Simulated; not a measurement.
Ga$_{2}$CuP$_{2}$ (slab)

The calculation's input:

```
crystal:
  lattice:
    - [3.8507867071, 0.0, 0.0]
    - [-1.9253933535, 3.3348791129, 0.0]
    - [0.0, 0.0, 21.228455752]
  atoms:
    - { symbol: P, position: [0.0, 0.0, 0.1884263296] }
    - { symbol: Ga, position: [0.3333333333, 0.6666666667, 0.2254539191] }
    - { symbol: P, position: [0.3333333333, 0.6666666667, 0.3463261318] }
    - { symbol: Ga, position: [0.6666666667, 0.3333333333, 0.3734824541] }
    - { symbol: Cu, position: [0.6666666667, 0.6666666667, 0.5289341761], spin: 1.0 }
basis:
  ecutwfc: 420
kpoints:
  mp_grid: { grid: [9, 9, 1] }
hamiltonian:
  xc: pbe
  dispersion: d3bj
scf:
  occupations: { method: gaussian, width: 0.05 }
output:
  forces: true
  eigenvalues: true
  populations: true
  write_density: true
  write_potential: true
  elf: true
  volumetric_format: npy
magnetization:
  spin_polarized: true
efield:
  axis: 3
  dipole_correction: true
  ramp_width: 0.04
```

Launched as:

```sh
dft run input.yaml --threads 1 --pin off --max-ram 3072MiB --backend cpu --events-out ev --progress --plain --runs-dir out
```

Not relaxed (largest force 0.6 eV/Å); the program warned that a starting moment wasn't kept; spin-polarised, but the moments vanished.

Method: DFT PBE+D3(BJ), scalar-relativistic, plane waves, PAW.

The density is the valence pseudo-density of a PAW calculation; it isn't the true density close to the nuclei.

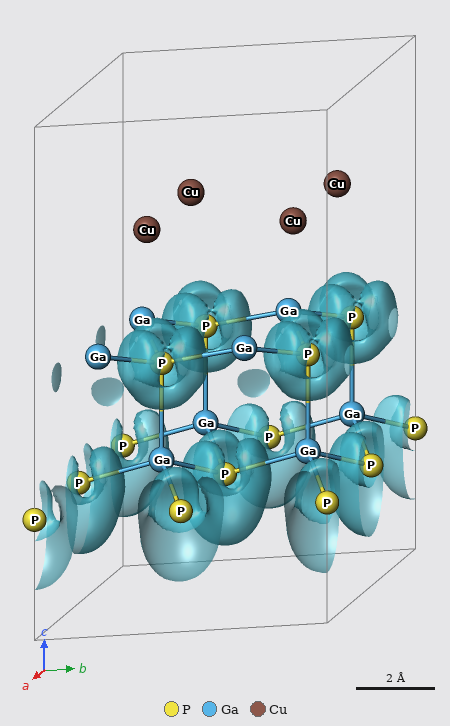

Figure 1. Isosurface of the electron localisation function at 0.75 (cyan), seen slightly off an axis. Core shells and regions of very low density are left out. Sticks mark near contacts.

Identify the bonds, lone pairs and shells in this picture.

Answer. The surface consists of one region on P in which the atom's valence shell and bonds are merged and one region wrapped around P (its valence shell), counted in one cell of 5 atoms. Counts are for one cell; the picture repeats the cell along the surface. Profiles from the grid: Ga–P (2.30 Å): the ELF peaks at about 0.90 in the valence shell of P, 0.9 Å from its nucleus, and is about 0.75 at the midpoint. Ga–Cu (3.54 Å): the ELF is about 0.20 at the midpoint (no shared electron pair shows on this line).

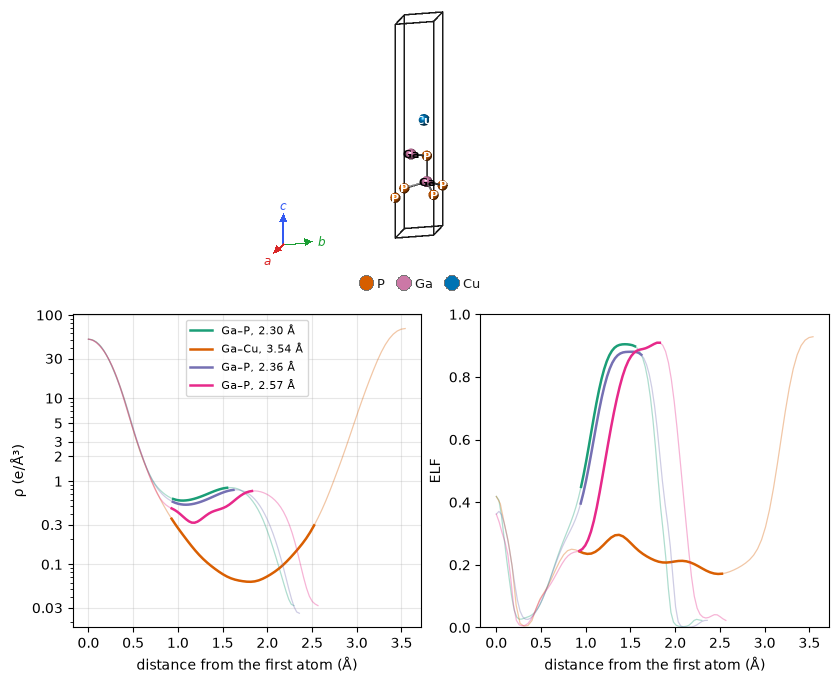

Figure 2. Valence electron density and electron localisation function along straight lines between neighbouring atoms. Thin, pale parts lie inside the atomic spheres. The structure is drawn too.

Compare the contacts.

Answer. Ga–P (2.30 Å): ρ at the midpoint is about 0.6 e/Å³; the ELF peaks at about 0.90 in the valence shell of P, 0.9 Å from its nucleus, and is about 0.75 at the midpoint.
Ga–Cu (3.54 Å): ρ at the midpoint is about 0.06 e/Å³; the ELF is about 0.20 at the midpoint; no shared electron pair shows on this line.
Ga–P (2.36 Å): the density is about 0.54 e/Å³ at the midpoint; the ELF peaks at about 0.90 in the valence shell of P, 0.9 Å from its nucleus, and is about 0.75 at the midpoint.
Ga–P (2.57 Å): ρ at the midpoint is about 0.36 e/Å³; the ELF peaks at about 0.90 in the valence shell of P, 0.8 Å from its nucleus, and is about 0.65 at the midpoint.

Metal or insulator at this level of theory?

Answer. It is gapless in this calculation (a metal or semimetal).

Cost: the PBE+D3(BJ) single point behind this (5 atoms in its input) took 1.7 min of wall time on one thread of Intel Xeon 6975P-C (Granite Rapids), with a peak memory of 0.86 GiB. The host was shared, so the time is rough. The program was a development build.
